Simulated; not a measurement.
**WH+ (septet): the correlation ladder at distance W1–H2 = 5.679 Å, def2-TZVPP**

Aim: climb from Hartree-Fock through coupled cluster and multireference methods for WH+ (septet) at one geometry and basis, and see what each rung misses.

Method: def2-TZVPP, core rule «outside noble gas», up to 4 orbitals frozen; program: unnamed code, Gaussian basis.

Plan: UHF; CCSD(T) on ROHF; CCSD(T) on UHF; CCSDT(Q) on ROHF; CCSDT(Q) on UHF; CASSCF and MRCISD+Q, 6 electrons in 7 orbitals; CASSCF and NEVPT2, 6 electrons in 7 orbitals; Full CI in the symmetry of the determinant.

14 further runs of the same task are left out: 14 that didn't finish. Runs told in other sessions of the task aren't counted.

## (1) The system

The geometry derives from a PBE0/def2-TZVP stationary point (not a proven minimum). One bond is set to the value named and the two fragments are kept rigid. No spin-orbit coupling is included. Elements past krypton take def2 core potentials.

2 atoms, charge 1, spin multiplicity 7.

Atoms are counted from 1 here; the program's logs count them from 0.

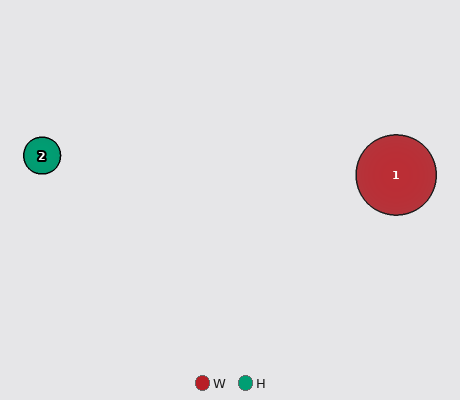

The structure; tungsten red, hydrogen teal; atoms are numbered from 1 in the order of the file.

In the tables R marks a restricted open-shell determinant and U an unrestricted one; 'valence' is the active space of 6 electrons in 7 orbitals; energies count from the table's Hartree-Fock row.

## (2) UHF

Contents of in.yaml:

```yaml
crystal:
  periodic: [false, false, false]
  atoms:
    - {symbol: W, position_ang: [0.000000, 0.000000, 0.000000]}
    - {symbol: H, position_ang: [0.000000, 0.000000, 5.679000]}
basis:
  gaussian: {orbitals: def2-TZVPP}
total_charge: 1
magnetization: {spin_polarized: true, initial_magnetization: 6}
hamiltonian: {xc: hf}
output: {orbitals: {seedname: orbitals}}
```

Command:

```bash
$ dft run in.yaml --threads 1 --pin off --events-out ev --progress --plain --max-ram 4096MiB --backend cpu
```

Standard output:

```text
Functional definition: HF
  name "HF"
  cite "Fock, Z. Phys. 61, 126 (1930) doi:10.1007/BF01340294"
  parent pbe
  exchange = exact_x
  correlation = 0
581 factors; their error is unknown
mean field evaluation 1: about -1803.7343 eV, gradient 2.1e1 eV
mean field evaluation 2: about -1809.8901 eV, gradient 2.1e1 eV
mean field evaluation 4: about -1812.2979 eV, gradient 1.4e0 eV
mean field evaluation 8: about -1812.3572 eV, gradient 1.5e-1 eV
mean field evaluation 16: about -1812.3562 eV, gradient 7.7e-1 eV
mean field evaluation 32: about -1812.3586 eV, gradient 8.4e-3 eV
mean field evaluation 64: about -1812.3586 eV, gradient 3.5e-3 eV
mean field evaluation 96: about -1812.3568 eV, gradient 6.1e-2 eV
mean field evaluation 128: about -1812.2694 eV, gradient 3.2e0 eV
mean field evaluation 160: about -1812.3362 eV, gradient 1.7e0 eV
mean field evaluation 192: about -1812.3574 eV, gradient 1.0e-3 eV
mean field evaluation 224: about -1807.0991 eV, gradient 1.7e0 eV
mean field evaluation 256: about -1812.3588 eV, gradient 5.1e-4 eV
mean field -1812.35888433 eV, -66.6029605380 hartree, gradient 3.1e-6 eV, S^2 12.005077; 8 other end points of the search recorded, 0 dependent functions left out
reference -1812.35888433 eV, -66.6029605380 hartree; 10, 4 occupied and 60, 66 virtual orbitals, 581 factors
Total energy: -1812.35888433 eV, -66.6029605380 hartree
```

Wall time 3.1 s (1 thread of AMD EPYC 7R13, shared host).

From the report: ⟨S²⟩ of the determinant 12.005 (pure septet: 12.00).

## (3) CCSD(T) on ROHF

Edit in.yaml of step 2 so:

```diff
@@ -8,4 +8,3 @@
 total_charge: 1
-magnetization: {spin_polarized: true, initial_magnetization: 6}
-hamiltonian: {xc: hf}
-output: {orbitals: {seedname: orbitals}}
+magnetization: {spin_polarized: false, initial_magnetization: 6}
+correlation: {method: ccsd_t, electrons: outside_noble_gas}
```

Launched as before.

Standard output, shortened:

```text
Functional definition: HF
  name "HF"
  cite "Fock, Z. Phys. 61, 126 (1930) doi:10.1007/BF01340294"
  parent pbe
[...]
433 factors; integrals over basis functions are off by at most 2.0e-4 eV
[...]
mean field -1812.20895225 eV, -66.5974506358 hartree, gradient 1.5e-10 eV, S^2 12.000000; 22 other end points of the search recorded, 0 dependent functions left out
[...]
determinant -1812.20895225 eV, -66.5974506358 hartree, with singles and doubles -1813.72666628 eV, -66.6532255979 hartree
determinant -1812.20890648 eV, -66.5974489539 hartree, with singles and doubles -1813.72662082 eV, -66.6532239271 hartree
determinant -1812.20873227 eV, -66.5974425516 hartree, with singles and doubles -1813.72645922 eV, -66.6532179884 hartree
determinant -1812.20711914 eV, -66.5973832701 hartree, with singles and doubles -1813.72600879 eV, -66.6532014355 hartree
[...]
determinant -1812.20873227 eV, -66.5974425516 hartree, with singles and doubles -1813.71888716 eV, -66.6529397202 hartree
determinant -1812.20711914 eV, -66.5973832701 hartree, with singles and doubles -1813.71819311 eV, -66.6529142146 hartree
determinant -1812.20685182 eV, -66.5973734465 hartree, with singles and doubles -1813.71792502 eV, -66.6529043623 hartree
determinant -1811.75992387 eV, -66.5809491471 hartree, with singles and doubles -1813.39310782 eV, -66.6409675505 hartree
4 core orbitals not correlated: weight in the atoms' cores, before any rotation towards them, 1.000 or more for the frozen orbitals, at most 0.000 for the correlated occupied ones
reference -1812.20895225 eV, -66.5974506358 hartree; 6, 0 occupied and 60, 66 virtual orbitals, 433 factors
second order -1.31419486 eV of doubles, -0.00000239 eV of singles
cycle   1  -1.51014039 eV  change    2.2e-7 eV  update   5.9e-6
perturbative correction -0.02586666 eV, -0.0009505823 hartree
Total energy: -1813.74495931 eV, -66.6538978540 hartree
```

It took 15 s on 1 thread of AMD EPYC 7R13, shared host; peak memory 0.26 GiB.

From the report: correlation -1.5360 eV; T1 0.004; largest double amplitude 0.02.

## (4) CCSD(T) on UHF

Edit in.yaml of step 3 so:

```diff
@@ -8,3 +8,3 @@
 total_charge: 1
-magnetization: {spin_polarized: false, initial_magnetization: 6}
+magnetization: {spin_polarized: true, initial_magnetization: 6}
 correlation: {method: ccsd_t, electrons: outside_noble_gas}
```

Same command.

Standard output, shortened:

```text
Functional definition: HF
  name "HF"
  cite "Fock, Z. Phys. 61, 126 (1930) doi:10.1007/BF01340294"
  parent pbe
[...]
433 factors; integrals over basis functions are off by at most 2.0e-4 eV
[...]
mean field -1812.35890657 eV, -66.6029613553 hartree, gradient 1.5e-10 eV, S^2 12.005077; 23 other end points of the search recorded, 0 dependent functions left out
determinant -1812.35890657 eV, -66.6029613553 hartree, with singles and doubles -1813.86646569 eV, -66.6583631311 hartree
determinant -1812.35863153 eV, -66.6029512481 hartree, with singles and doubles -1813.86622106 eV, -66.6583541414 hartree
determinant -1812.35759599 eV, -66.6029131927 hartree, with singles and doubles -1813.86376934 eV, -66.6582640421 hartree
determinant -1812.35755219 eV, -66.6029115827 hartree, with singles and doubles -1813.86364117 eV, -66.6582593322 hartree
[...]
determinant -1812.35759599 eV, -66.6029131927 hartree, with singles and doubles -1813.85635003 eV, -66.6579913877 hartree
determinant -1812.35755219 eV, -66.6029115827 hartree, with singles and doubles -1813.85631150 eV, -66.6579899716 hartree
determinant -1812.35737655 eV, -66.6029051281 hartree, with singles and doubles -1813.85614539 eV, -66.6579838673 hartree
determinant -1811.87167278 eV, -66.5850558439 hartree, with singles and doubles -1813.49479936 eV, -66.6447046456 hartree
4 core orbitals not correlated: weight in the atoms' cores, before any rotation towards them, 0.999 or more for the frozen orbitals, at most 0.000 for the correlated occupied ones
reference -1812.35890657 eV, -66.6029613553 hartree; 6, 0 occupied and 60, 66 virtual orbitals, 433 factors
second order -1.30488168 eV of doubles, -0.00000000 eV of singles
cycle   1  -1.49991821 eV  change    2.4e-7 eV  update   3.4e-6
perturbative correction -0.02547217 eV, -0.0009360851 hartree
Total energy: -1813.88429695 eV, -66.6590184179 hartree
```

Run time: 16 s. Hardware: 1 thread of AMD EPYC 7R13, shared host; peak memory 0.26 GiB.

From the report: ⟨S²⟩ of the determinant 12.005 (pure septet: 12.00); correlation -1.5254 eV; T1 0.009; largest double amplitude 0.03.

## (5) CCSDT(Q) on ROHF

Edit in.yaml of step 4 so:

```diff
@@ -8,3 +8,3 @@
 total_charge: 1
-magnetization: {spin_polarized: true, initial_magnetization: 6}
-correlation: {method: ccsd_t, electrons: outside_noble_gas}
+magnetization: {spin_polarized: false, initial_magnetization: 6}
+correlation: {method: ccsdt_q, electrons: outside_noble_gas}
```

Command:

```bash
$ dft run in.yaml --threads 2 --pin off --events-out ev --progress --plain --max-ram 24576MiB --backend cuda --devices 0, --max-vram 18GiB
```

Standard output, shortened:

```text
Functional definition: HF
  name "HF"
  cite "Fock, Z. Phys. 61, 126 (1930) doi:10.1007/BF01340294"
  parent pbe
[...]
694 factors; integrals over basis functions are off by at most 5.7e-7 eV
[...]
mean field -1812.20896010 eV, -66.5974509244 hartree, gradient 3.6e-10 eV, S^2 12.000000; 22 other end points of the search recorded, 0 dependent functions left out
[...]
determinant -1812.20896010 eV, -66.5974509244 hartree, with singles and doubles -1813.72667229 eV, -66.6532258186 hartree
determinant -1812.20891396 eV, -66.5974492287 hartree, with singles and doubles -1813.72662655 eV, -66.6532241376 hartree
determinant -1812.20873996 eV, -66.5974428345 hartree, with singles and doubles -1813.72646515 eV, -66.6532182064 hartree
determinant -1812.20712702 eV, -66.5973835599 hartree, with singles and doubles -1813.72601422 eV, -66.6532016350 hartree
[...]
determinant -1812.20873996 eV, -66.5974428345 hartree, with singles and doubles -1813.71889393 eV, -66.6529399693 hartree
determinant -1812.20712702 eV, -66.5973835599 hartree, with singles and doubles -1813.71820015 eV, -66.6529144730 hartree
determinant -1812.20685958 eV, -66.5973737316 hartree, with singles and doubles -1813.71793181 eV, -66.6529046120 hartree
determinant -1811.75992367 eV, -66.5809491398 hartree, with singles and doubles -1813.39310606 eV, -66.6409674856 hartree
4 core orbitals not correlated: weight in the atoms' cores, before any rotation towards them, 1.000 or more for the frozen orbitals, at most 0.000 for the correlated occupied ones
reference -1812.20896010 eV, -66.5974509244 hartree; 6, 0 occupied and 60, 66 virtual orbitals, 694 factors
second order -1.31419230 eV of doubles, -0.00000239 eV of singles
cycle   1  -1.47601134 eV  change   -1.6e-1 eV  update   2.7e-2
[...]
cycle  19  -1.54042819 eV  change    6.6e-8 eV  update   3.8e-7
perturbative correction -0.00026705 eV, -0.0000098139 hartree
Total energy: -1813.74965534 eV, -66.6540704302 hartree
```

Run time: 6.5 s. Hardware: 1 × H100 (card shared with other runs) with 2 threads of AMD EPYC 7R13, shared host; peak host memory 0.81 GiB.

From the report: correlation -1.5407 eV; T1 0.004; largest double amplitude 0.02.

## (6) CCSDT(Q) on UHF

Edit in.yaml of step 5 so:

```diff
@@ -8,3 +8,3 @@
 total_charge: 1
-magnetization: {spin_polarized: false, initial_magnetization: 6}
+magnetization: {spin_polarized: true, initial_magnetization: 6}
 correlation: {method: ccsdt_q, electrons: outside_noble_gas}
```

Same command.

Standard output:

```text
Functional definition: HF
  name "HF"
  cite "Fock, Z. Phys. 61, 126 (1930) doi:10.1007/BF01340294"
  parent pbe
  exchange = exact_x
  correlation = 0
694 factors; integrals over basis functions are off by at most 5.7e-7 eV
mean field evaluation 1: about -1803.7770 eV, gradient 2.1e1 eV
mean field evaluation 2: about -1803.7892 eV, gradient 2.1e1 eV
mean field evaluation 4: about -1811.9598 eV, gradient 7.6e0 eV
mean field evaluation 8: about -1812.3574 eV, gradient 3.9e-4 eV
mean field evaluation 16: about -1812.3563 eV, gradient 7.7e-1 eV
mean field evaluation 32: about -1812.3586 eV, gradient 9.2e-3 eV
mean field evaluation 64: about -1812.3589 eV, gradient 2.3e-4 eV
mean field evaluation 96: about -1812.3574 eV, gradient 3.1e-5 eV
mean field evaluation 128: about -1812.3589 eV, gradient 2.9e-6 eV
mean field evaluation 160: about -1812.3589 eV, gradient 1.5e-3 eV
mean field evaluation 192: about -1812.3586 eV, gradient 1.2e-2 eV
mean field evaluation 224: about -1812.3586 eV, gradient 3.2e-2 eV
mean field evaluation 256: about -1812.3576 eV, gradient 4.7e-7 eV
mean field evaluation 288: about -1807.0137 eV, gradient 4.9e-1 eV
mean field evaluation 320: about -1812.3576 eV, gradient 1.7e-6 eV
mean field evaluation 352: about -1811.8717 eV, gradient 4.6e-3 eV
mean field evaluation 384: about -1812.3547 eV, gradient 5.7e-1 eV
mean field evaluation 416: about -1812.3586 eV, gradient 3.1e-2 eV
mean field evaluation 448: about -1812.3587 eV, gradient 1.4e-2 eV
mean field evaluation 480: about -1807.2624 eV, gradient 3.3e0 eV
mean field evaluation 512: about -1807.0616 eV, gradient 2.7e-1 eV
mean field evaluation 544: about -1807.0567 eV, gradient 3.0e-1 eV
mean field evaluation 576: about -1807.0212 eV, gradient 2.5e-1 eV
mean field evaluation 608: about -1807.2354 eV, gradient 5.3e-1 eV
mean field evaluation 640: about -1807.3304 eV, gradient 1.8e-1 eV
mean field evaluation 672: about -1806.9851 eV, gradient 6.5e-1 eV
mean field evaluation 704: about -1806.9710 eV, gradient 5.5e-1 eV
mean field evaluation 736: about -1812.3576 eV, gradient 3.0e-2 eV
mean field evaluation 768: about -1812.3577 eV, gradient 2.4e-1 eV
mean field evaluation 800: about -1812.3576 eV, gradient 2.0e-2 eV
mean field evaluation 832: about -1812.3426 eV, gradient 2.2e0 eV
mean field -1812.35891459 eV, -66.6029616500 hartree, gradient 1.3e-10 eV, S^2 12.005077; 22 other end points of the search recorded, 0 dependent functions left out
determinant -1812.35891459 eV, -66.6029616500 hartree, with singles and doubles -1813.86647212 eV, -66.6583633675 hartree
determinant -1812.35863941 eV, -66.6029515376 hartree, with singles and doubles -1813.86621235 eV, -66.6583538211 hartree
determinant -1812.35760398 eV, -66.6029134861 hartree, with singles and doubles -1813.86376335 eV, -66.6582638221 hartree
determinant -1812.35755979 eV, -66.6029118623 hartree, with singles and doubles -1813.86362259 eV, -66.6582586494 hartree
determinant -1812.35738437 eV, -66.6029054155 hartree, with singles and doubles -1813.86357705 eV, -66.6582569758 hartree
determinant -1811.87167260 eV, -66.5850558375 hartree, with singles and doubles -1813.51194691 eV, -66.6453348062 hartree
determinant -1812.35891459 eV, -66.6029616500 hartree, with singles and doubles -1813.85883199 eV, -66.6580825980 hartree
determinant -1812.35863941 eV, -66.6029515376 hartree, with singles and doubles -1813.85856067 eV, -66.6580726272 hartree
determinant -1812.35760398 eV, -66.6029134861 hartree, with singles and doubles -1813.85635713 eV, -66.6579916487 hartree
determinant -1812.35755979 eV, -66.6029118623 hartree, with singles and doubles -1813.85631822 eV, -66.6579902187 hartree
determinant -1812.35738437 eV, -66.6029054155 hartree, with singles and doubles -1813.85615236 eV, -66.6579841233 hartree
determinant -1811.87167260 eV, -66.5850558375 hartree, with singles and doubles -1813.49479747 eV, -66.6447045762 hartree
4 core orbitals not correlated: weight in the atoms' cores, before any rotation towards them, 0.999 or more for the frozen orbitals, at most 0.000 for the correlated occupied ones
reference -1812.35891459 eV, -66.6029616500 hartree; 6, 0 occupied and 60, 66 virtual orbitals, 694 factors
second order -1.30487908 eV of doubles, -0.00000000 eV of singles
cycle   1  -1.46572772 eV  change   -1.6e-1 eV  update   2.6e-2
cycle   2  -1.53058490 eV  change   -6.5e-2 eV  update   9.8e-3
cycle   3  -1.52908575 eV  change    1.5e-3 eV  update   2.5e-3
cycle   4  -1.52951302 eV  change   -4.3e-4 eV  update   1.2e-3
cycle   5  -1.52941722 eV  change    9.6e-5 eV  update   1.0e-3
cycle   6  -1.52996341 eV  change   -5.5e-4 eV  update   9.2e-4
cycle   7  -1.52975776 eV  change    2.1e-4 eV  update   4.9e-4
cycle   8  -1.52971157 eV  change    4.6e-5 eV  update   1.6e-4
cycle   9  -1.52977816 eV  change   -6.7e-5 eV  update   6.5e-5
cycle  10  -1.52977282 eV  change    5.3e-6 eV  update   1.5e-5
cycle  11  -1.52976788 eV  change    4.9e-6 eV  update   5.4e-6
cycle  12  -1.52976786 eV  change    1.7e-8 eV  update   2.2e-6
cycle  13  -1.52976823 eV  change   -3.6e-7 eV  update   1.0e-6
cycle  14  -1.52976811 eV  change    1.2e-7 eV  update   3.1e-7
perturbative correction -0.00026147 eV, -0.0000096090 hartree
Total energy: -1813.88894417 eV, -66.6591892002 hartree
```

Wall time 6.5 s (1 × H100 (card shared with other runs) with 2 threads of AMD EPYC 7R13, shared host); peak host memory 0.81 GiB.

From the report: ⟨S²⟩ of the determinant 12.005 (pure septet: 12.00); correlation -1.5300 eV; T1 0.009; largest double amplitude 0.03.

(Continued in part 2 of 2.)
